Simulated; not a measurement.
# MgO: vibrational heat capacity

Periclase (MgO, space group Fm3̄m, No. 225), a = 4.214 Å. The phonons behind the curve were computed with PBEsol by density-functional perturbation theory on 4 × 4 × 4 wavevectors (a plane-wave cutoff of 420 eV and 12 × 12 × 12 k-points), at the computed lattice constants.

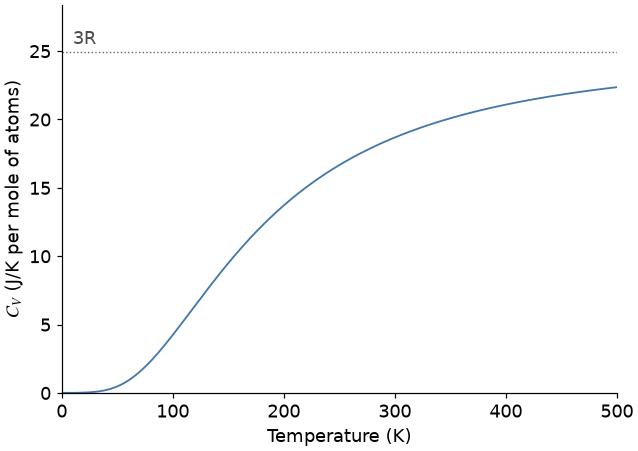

At 300 K the heat capacity is 18.7 J/K per mole of atoms, 75 % of the classical 3R = 24.9. Half of 3R is reached at 183 K. The highest phonon frequency is 692 cm⁻¹, which corresponds to 996 K: far below that temperature the stiffest modes are hardly excited. The calculation is harmonic and at constant volume, so a measured heat capacity at constant pressure lies somewhat higher at high temperature.

Run time: 74 s on 4 threads of Arm Neoverse V1, shared host (DFPT phonons, PBEsol, MgO, 2 atoms, k-mesh 12×12×12, cutoff 420 eV, q-mesh 4×4×4).
